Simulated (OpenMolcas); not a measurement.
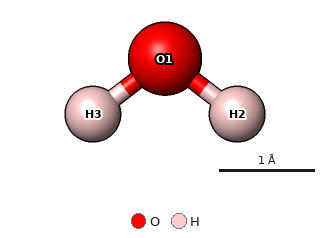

Figure 1. The starting structure (ball-and-stick view, seen on its broad side; atoms are numbered from 1 in the order of the input). Bond lengths as drawn: H–O 0.96 Å.

## H₂O: geometry relaxation (part 1 of 4)

The run: geometry relaxation of H₂O, SMILES O. Method and program: PBE0/def2-SVP, RKS (OpenMolcas 26.06).

The geometry comes from this level: PBE0-D4/def2-TZVP.

### Input file
```
&GATEWAY
 BASLIB
 $CurrDir
 COORD
 geom.xyz
 BASIS
 def2-SVP
 GROUP
 NoSym
>>> EXPORT MOLCAS_MAXITER=50
>>> Do While

&SEWARD

&SCF
 KSDFT
 PBE0
 PRORBITALS
 0

&SLAPAF
>>> EndDo
>>> COPY $Project.Opt.xyz $CurrDir/final.xyz
>>> COPY $Project.slapaf.h5 $CurrDir/final.slapaf.h5

&MCKINLEY
```

### File geom.xyz
```
3

O     -0.302700     0.200200    -0.140600
H      0.466500     0.548400     0.315300
H     -0.163800    -0.748600    -0.174700
```

Run on 1 thread of Intel Xeon (Granite Rapids), 64 GiB of memory available, shared host.

Run as:
```bash
export MOLCAS_MEM=1860
pymolcas run.inp > run.log
```

### The program's output
```
--- Start Module: gateway ---

                                              &GATEWAY

                       available to each process: 1.9 GB of memory, 1 thread

 Basis Set     1 Label: O.DEF2-SVP
 Basis set is read from library:.
 basistype.tbl is not found

 Basis Set     2 Label: H.DEF2-SVP
 Basis set is read from library:.
 basistype.tbl is not found

++    Symmetry information:
      ---------------------

                    Character Table for C1

                             E
                    a        1  x, y, xy, Rz, z, xz, Ry, yz, Rx, I
--

++    Basis set information:
      ----------------------

      Basis set label: O.DEF2-SVP.........

      Electronic valence basis set:
      ------------------
      Associated Effective Charge   8.000000 au
      Associated Actual Charge      8.000000 au
      Nuclear Model: Point charge

      Shell  nPrim  nBasis  Cartesian Spherical Contaminant
         s       7       3        X
         p       4       2        X
         d       1       1                 X

      Basis set label: H.DEF2-SVP.........

      Electronic valence basis set:
      ------------------
      Associated Effective Charge   1.000000 au
      Associated Actual Charge      1.000000 au
      Nuclear Model: Point charge

      Shell  nPrim  nBasis  Cartesian Spherical Contaminant
         s       4       2        X
         p       1       1        X
--

++    Molecular structure info:
      -------------------------

                    ************************************************
                    **** Cartesian Coordinates / bohr, angstrom ****
                    ************************************************

     Center  Label                x              y              z                     x              y              z
        1      O1              -0.572020       0.378323      -0.265695             -0.302700       0.200200      -0.140600
        2      H2               0.881557       1.036326       0.595831              0.466500       0.548400       0.315300
        3      H3              -0.309537      -1.414649      -0.330135             -0.163800      -0.748600      -0.174700

                    ***************************************
                    *    InterNuclear Distances / bohr    *
                    ***************************************

               1 O1            2 H2            3 H3
    1 O1       0.000000
    2 H2       1.813307        0.000000
    3 H3       1.813229        2.878089        0.000000

                    *******************************************
                    *    InterNuclear Distances / angstrom    *
                    *******************************************

               1 O1            2 H2            3 H3
    1 O1       0.000000
    2 H2       0.959561        0.000000
    3 H3       0.959519        1.523019        0.000000

                    **************************************
                    *    Valence Bond Angles / degree    *
                    **************************************
                          Atom centers                 Phi
                      2 H2       1 O1       3 H3       105.05
                      1 O1       2 H2       3 H3        37.47
                      1 O1       3 H3       2 H2        37.48
--

            Nuclear Potential Energy              9.17130075 au

--- Stop Module: gateway /rc=_RC_ALL_IS_WELL_ ---

>>> EXPORT MOLCAS_MAXITER = 50

--- Start Module: seward ---

                                              &SEWARD

                       available to each process: 1.9 GB of memory, 1 thread

               SEWARD will generate:
                  Multipole Moment integrals up to order  2
                  Kinetic Energy integrals
                  Nuclear Attraction integrals (point charge)
                  One-Electron Hamiltonian integrals
                  Velocity integrals
                  Orbital angular momentum around ( -0.4760   0.3148  -0.2211 )
                  Velocity quadrupole around ( -0.4760   0.3148  -0.2211 )
                  Two-Electron Repulsion integrals

                   Integrals are discarded if absolute value <: 1.00E-14
                   Integral cutoff threshold is set to       <: 1.00E-16

            Nuclear Potential Energy              9.17130075 au

      Basis set specifications :
      Symmetry species         a
      Basis functions           24

--- Stop Module: seward /rc=_RC_ALL_IS_WELL_ ---

--- Start Module: scf ---

                                                &SCF

                       available to each process: 1.9 GB of memory, 1 thread

 ###############################################################################
 ###     Minimized-density-differences option turned off!                    ###
 ###############################################################################
++    Input section:
      --------------

      Header of the integral files:

      Cartesian coordinates in angstrom:
      -----------------------------------------------------
      No.  Label        X            Y            Z
      -----------------------------------------------------
       1   O1        -0.30270000   0.20020000  -0.14060000
       2   H2         0.46650000   0.54840000   0.31530000
       3   H3        -0.16380000  -0.74860000  -0.17470000
      -----------------------------------------------------
      Nuclear repulsion energy =    9.17130075
--

++    Orbital specifications:
      -----------------------

      Symmetry species               1
                                     a
      Frozen orbitals                0
      Occupied orbitals              5
      Secondary orbitals            19
      Deleted orbitals               0
      Total number of orbitals      24
      Number of basis functions     24
--

      Molecular charge                           0.000

      Numerical integration parameters
      --------------------------------
      Radial quadrature type:                         MHL
      Size of radial grid:                            75
      Lebedev angular grid:                           29
      Angular grid pruned with the crowding factor:  3.00E+00
                                 and fading factor:  6.00E+00
      Screening threshold for integral computation:   1.00E-11
      Radial quadrature accuracy:                     1.00E-25
      Maximum batch size:                             128
      AO values are stored on disk
      The same grid will be used for all iterations.

      DFT functional specifications
      -----------------------------
      Using Libxc version: 6.2.2
      Please cite the following reference:
      S. Lehtola, C. Steigemann, M. J.T. Oliveira, and M. A.L. Marques.,  SoftwareX 7, 1–5 (2018) doi:10.1016/j.softx.2017.11.002

      * PBEH (PBE0)

++    Optimization specifications:
      ----------------------------

      SCF Algorithm: Conventional
      D(i)-D(i-1) density differences are used
      Number of density matrices in core                 5
      Maximum number of NDDO SCF iterations            400
      Maximum number of HF SCF iterations              400
      Threshold for SCF energy change             1.00E-09
      Threshold for density matrix                1.00E-04
      Threshold for Fock matrix                   1.50E-04
      Threshold for linear dependence             1.00E-09
      Threshold at which DIIS is turned on        1.50E-01
      Maximum depth in the DIIS procedure                5
      Maximum depth in the BFGS Hessian update          30
      Threshold at which QNR/C2DIIS is turned on  7.50E-02
      Threshold for Norm(delta) (QNR/C2DIIS)      1.00E-03
      All orbitals punched on: SCFORB
--

      Input vectors read from INPORB
      Orbital file label: *Guess orbitals

++ Convergence information
                                   PBE0       iterations: Energy and convergence statistics

Iter     Tot. PBE0       One-elec.       Two-elec.     Energy      Max Dij or  Max Fij      DNorm      TNorm      AccCon     Time
         Energy          Energy          Energy        Change      Delta Norm                                                in Sec.
   1   -76.124569741  -129.840998496    44.545128002   0.00E+00    2.62E-01*   1.50E-01*    3.63E+00   3.99E+01   None         0.
   2   -76.262972174  -129.776897933    44.342625007  -1.38E-01*   8.49E-02*   6.08E-02*    1.20E+00   4.00E+01   EDIIS        0.
   3   -76.270414217  -130.581130103    45.139415133  -7.44E-03*   2.84E-02*   2.43E-02*    2.85E-01   4.02E+01   c2DIIS       0.
   4   -76.275254721  -129.841428873    44.394873400  -4.84E-03*   3.25E-02*   1.85E-02*    1.01E-01   4.00E+01   QNRc2DIIS    0.
   5   -76.274705459  -130.394649361    44.948643150   5.49E-04*   1.80E-02*   2.34E-02*    1.17E-01   4.02E+01   QNRc2DIIS    0.
   6   -76.276246085  -130.089734286    44.642187449  -1.54E-03*   3.61E-04    4.22E-04*    6.45E-02   4.01E+01   QNRc2DIIS    0.
   7   -76.276246687  -130.089054871    44.641507432  -6.02E-07*   4.86E-05    1.86E-05     1.32E-03   4.01E+01   QNRc2DIIS    0.
   8   -76.276246690  -130.088900372    44.641352929  -3.45E-09*   5.79E-06    4.14E-06     3.27E-04   4.01E+01   QNRc2DIIS    0.
   9   -76.276246690  -130.088928655    44.641381212  -7.27E-11    2.48E-07    8.36E-08     3.54E-05   4.01E+01   QNRc2DIIS    0.

       Convergence after   9 Iterations
--

 *****************************************************************************************************************************
 *                                             SCF/KS-DFT Program, Final results                                             *
 *                                                       Final Results                                                       *
 *****************************************************************************************************************************

::    Total KS-DFT energy                             -76.2762466905
      One-electron energy                            -130.0889286549
      Two-electron energy                              44.6413812121
      Nuclear repulsion energy                          9.1713007523
      Kinetic energy (interpolated)                    75.8061129216
      Virial theorem                                    1.0062017923
      Total spin, S(S+1)                                0.0000000000
      Total spin, S                                     0.0000000000
      Max non-diagonal density matrix element           0.0000004372
      Max non-diagonal Fock matrix element              0.0000000267

      No orbitals printed

++    Molecular charges:
      ------------------

      Mulliken charges per centre
      ---------------------------

                O1      H2      H3
      Total    8.3096  0.8452  0.8452

      N-E     -0.3096  0.1548  0.1548

      Total electronic charge=   10.000000

      Total            charge=   -0.000000
--

++    Molecular properties:
      ---------------------

      Charge (e):
                      =   -0.0000
      Dipole Moment (debye):
      Origin of the operator (angstrom)=   -0.2519    0.1666   -0.1170
                   X=  1.5581E+00               Y= -1.0306E+00               Z=  7.2374E-01           Total=  2.0034E+00
      Quadrupole Moment (debye*angstrom):
      Origin of the operator (angstrom)=   -0.2519    0.1666   -0.1170
                  XX= -5.7753E+00              XY=  4.8013E-01              XZ=  7.1884E-01              YY= -4.6617E+00
                  YZ=  5.2897E-01              ZZ= -6.5533E+00
      In traceless form (debye*angstrom)
                  XX= -1.6778E-01              XY=  7.2020E-01              XZ=  1.0783E+00              YY=  1.5026E+00
                  YZ=  7.9346E-01              ZZ= -1.3348E+00
--

--- Stop Module: scf /rc=_RC_ALL_IS_WELL_ ---

--- Start Module: slapaf ---

                                              &SLAPAF

                       available to each process: 1.9 GB of memory, 1 thread

--- Stop Module: slapaf /rc=_RC_INVOKED_OTHER_MODULE_ ---

--- Start Module: alaska ---

                                              &ALASKA

                       available to each process: 1.9 GB of memory, 1 thread

                     Threshold for contributions to the gradient: 1.000E-07

                    ********************************************
                    * Symmetry Adapted Cartesian Displacements *
                    ********************************************

           Irreducible representation : a
           Basis function(s) of irrep: x, y, xy, Rz, z, xz, Ry, yz, Rx, I

 Basis Label        Type   Center Phase
   1   O1           x         1     1
   2   O1           y         1     1
   3   O1           z         1     1
   4   H2           x         2     1
   5   H2           y         2     1
   6   H2           z         2     1
   7   H3           x         3     1
   8   H3           y         3     1
   9   H3           z         3     1

                     No automatic utilization of translational and rotational invariance of the energy is employed.

 DFT contribution computed for a moving grid.

 Conventional ERI gradients!

 **************************************************
 *              Molecular gradients               *
 **************************************************

  Irreducible representation: a
 ------------------------------------------------------------------------------------------
                              X                       Y                       Z
 ------------------------------------------------------------------------------------------
  O1                5.45110745011135E-03   -3.64509880418007E-03    2.52737978630302E-03
  H2               -2.77109075893911E-03    1.70014562921961E-03   -1.30239355554540E-03
  H3               -2.68001669116935E-03    1.94495317496157E-03   -1.22498623075815E-03
 ------------------------------------------------------------------------------------------

--- Stop Module: alaska /rc=_RC_ALL_IS_WELL_ ---

--- Start Module: slapaf ---

                                              &SLAPAF

                       available to each process: 1.9 GB of memory, 1 thread

++       Slapaf input parameters:
         ------------------------

 Maximum number of iterations:                50
 Convergence test a la Schlegel.
 Convergence criterion on gradient/para.<=: 3.0E-04
 Convergence criterion on step/parameter<=: 3.0E-04
 Convergence criterion on energy change <=: 0.0E+00
 Parameters for step-restricted optimization
 Maximum step length (initial seed):       3.00E-01

 -RFO activated with parameters:
   Maximum number of data points used in RFO:      5
 Line search is performed

 -Optimization for minimum.
  Optimization method: RS-RFO.

 -Initial Hessian guessed by Hessian Model Function (HMF).
  HMF augmented with weak interactions.

 -Hessian update method: Broyden-Fletcher-Goldfarb-Shanno
  Maximum number of points in Hessian update:  5

 -Relaxation will be done on non-redundant internal coordinates, based on
  force constant weighted redundant internal coordinates.

--

 ******************************************
 * Statistics of the internal coordinates *
 ******************************************
 Translations and Rotations:         0
 Bonds                     :         2
 Angles                    :         1
 Torsions                  :         0
 Out-of-plane angles       :         0

**********************************************************************************************************************
*                                    Energy Statistics for Geometry Optimization                                     *
**********************************************************************************************************************
                       Energy     Grad      Grad              Step                 Estimated   Geom       Hessian
Iter      Energy       Change     Norm      Max    Element    Max     Element     Final Energy Update Update   Index
  1    -76.27624669  0.00000000 0.008609  0.005276 nrc002  -0.014778  nrc003      -76.27630336 RS-RFO  None      0

       +----------------------------------+----------------------------------+
       +    Cartesian Displacements       +    Gradient in internals         +
       +  Value      Threshold Converged? +  Value      Threshold Converged? +
 +-----+----------------------------------+----------------------------------+
 + RMS + 1.0485E-02  1.2000E-03     No    + 4.9706E-03  3.0000E-04     No    +
 +-----+----------------------------------+----------------------------------+
 + Max + 1.0952E-02  1.8000E-03     No    + 5.2764E-03  4.5000E-04     No    +
 +-----+----------------------------------+----------------------------------+

 Convergence not reached yet!
```

Run time: the OpenMolcas run behind this (3 atoms in its input) took 16 s of wall time on one thread of Intel Xeon 6975P-C (Granite Rapids). The machine was shared with other jobs.
